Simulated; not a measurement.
## Run report: C$_{8}$H$_{11}$N$_{5}$ (charge +1), single-point calculation

- system: C$_{8}$H$_{11}$N$_{5}$ (1-ethyl-3-methylimidazolium dicyanamide), charge +1, multiplicity 2
- method: UHF/def2-TZVP

The geometry comes from this level: PBE-D4/def2-SVP.

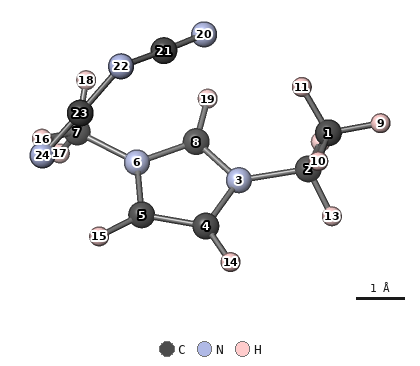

Figure 1. The input geometry (ball-and-stick view, seen at a tilt; atoms are numbered from 1 in the order of the input). Bond lengths as drawn: C–C 1.37 to 1.53 Å, C–H 1.09 to 1.11 Å and C–N 1.19 to 1.47 Å.

Input file
```yaml
crystal:
  periodic: [false, false, false]
  atoms:
    - {symbol: C, position_ang: [2.923659, 0.270669, -0.070162]}
    - {symbol: C, position_ang: [2.181685, -0.451252, -1.192103]}
    - {symbol: N, position_ang: [0.774391, -0.706183, -0.851973]}
    - {symbol: C, position_ang: [0.311952, -1.695608, 0.003545]}
    - {symbol: C, position_ang: [-1.030745, -1.474366, 0.194004]}
    - {symbol: N, position_ang: [-1.361271, -0.356242, -0.554983]}
    - {symbol: C, position_ang: [-2.677954, 0.276357, -0.601991]}
    - {symbol: C, position_ang: [-0.251126, 0.106048, -1.158023]}
    - {symbol: H, position_ang: [3.961240, 0.486972, -0.392528]}
    - {symbol: H, position_ang: [2.970291, -0.353350, 0.844562]}
    - {symbol: H, position_ang: [2.401063, 1.218183, 0.176744]}
    - {symbol: H, position_ang: [2.181424, 0.150139, -2.122138]}
    - {symbol: H, position_ang: [2.638926, -1.431051, -1.439077]}
    - {symbol: H, position_ang: [0.975465, -2.458571, 0.419819]}
    - {symbol: H, position_ang: [-1.760536, -1.950306, 0.857126]}
    - {symbol: H, position_ang: [-3.167784, 0.101005, 0.377170]}
    - {symbol: H, position_ang: [-3.283106, -0.148694, -1.427546]}
    - {symbol: H, position_ang: [-2.541809, 1.364206, -0.747228]}
    - {symbol: H, position_ang: [-0.180493, 1.024172, -1.745848]}
    - {symbol: N, position_ang: [0.337031, 2.297874, 0.432691]}
    - {symbol: C, position_ang: [-0.259201, 1.922278, 1.397465]}
    - {symbol: N, position_ang: [-0.879797, 1.555478, 2.480865]}
    - {symbol: C, position_ang: [-1.737266, 0.571388, 2.527806]}
    - {symbol: N, position_ang: [-2.526024, -0.319116, 2.591784]}
basis:
  gaussian: {orbitals: def2-TZVP, initial_orbitals: start.molden}
total_charge: 1
magnetization: {spin_polarized: true, initial_magnetization: 1}
hamiltonian: {xc: hf}
scf: {omitted_lower_state_checks: [starts]}
output: {orbitals: {seedname: orbitals}}
```

Hardware: 4 threads of Arm Neoverse V1, 23 GiB of memory available, shared host.

Launch command:
```bash
dft run in.yaml --threads 4 --pin off --events-out ev --progress --plain --max-ram 6963MiB
```

What the program printed
```
Functional definition: HF
  name "HF"
  cite "Fock, Z. Phys. 61, 126 (1930) doi:10.1007/BF01340294"
  parent pbe
  exchange = exact_x
  correlation = 0
these checks for a lower state are left out or cut short: starts
3258 factors; their error is unknown
the host lacks memory for fits, so the integrals are decomposed
3133 factors; integrals over basis functions are off by at most 1.2e-3 eV
mean field evaluation 1: about -15821.0396 eV, gradient 2.9e1 eV
mean field evaluation 2: about -15823.2627 eV, gradient 2.2e0 eV
mean field evaluation 4: about -15823.4324 eV, gradient 4.2e-1 eV
mean field evaluation 8: about -15823.4349 eV, gradient 3.0e-5 eV
mean field -15823.43489603 eV, -581.5005069198 hartree, gradient 3.0e-5 eV, S^2 1.209362; 0 other end points of the search recorded, 0 dependent functions left out
reference -15823.43489603 eV, -581.5005069198 hartree; 47, 46 occupied and 422, 423 virtual orbitals, 3133 factors
Total energy: -15823.43489603 eV, -581.5005069198 hartree
Checks for a lower state left out: starts
```

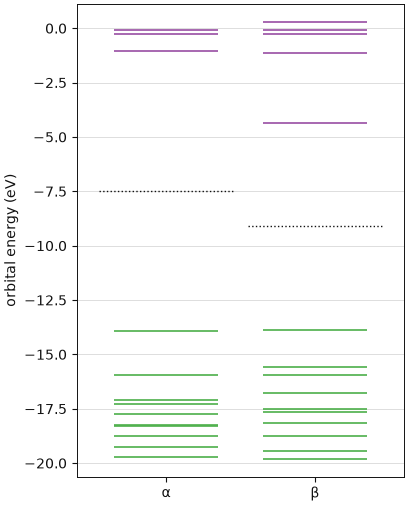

Figure 2. Orbital energies near the frontier for α and β spins; the dotted line parts filled from empty levels, and levels within 0.02 eV of each other stand side by side. α: highest filled −13.91 eV, lowest empty −1.07 eV, 12.84 eV apart; β: highest filled −13.89 eV, lowest empty −4.35 eV, 9.54 eV apart.

Key numbers

| quantity | value |
| --- | --- |
| outcome | converged |
| total energy | −15823.4349 eV |
| ⟨S²⟩ | 1.209 |
| SCF solution under orbital rotations | stable |
| HOMO (either spin) | −13.89 eV |
| LUMO (either spin) | −4.35 eV |
| wall time | 54 s (CPU time 3.5 min) |
| peak memory | 3.4 GiB |

Notes

⟨S²⟩ is 1.21 against 0.75 for a pure state: the solution is spin-contaminated.
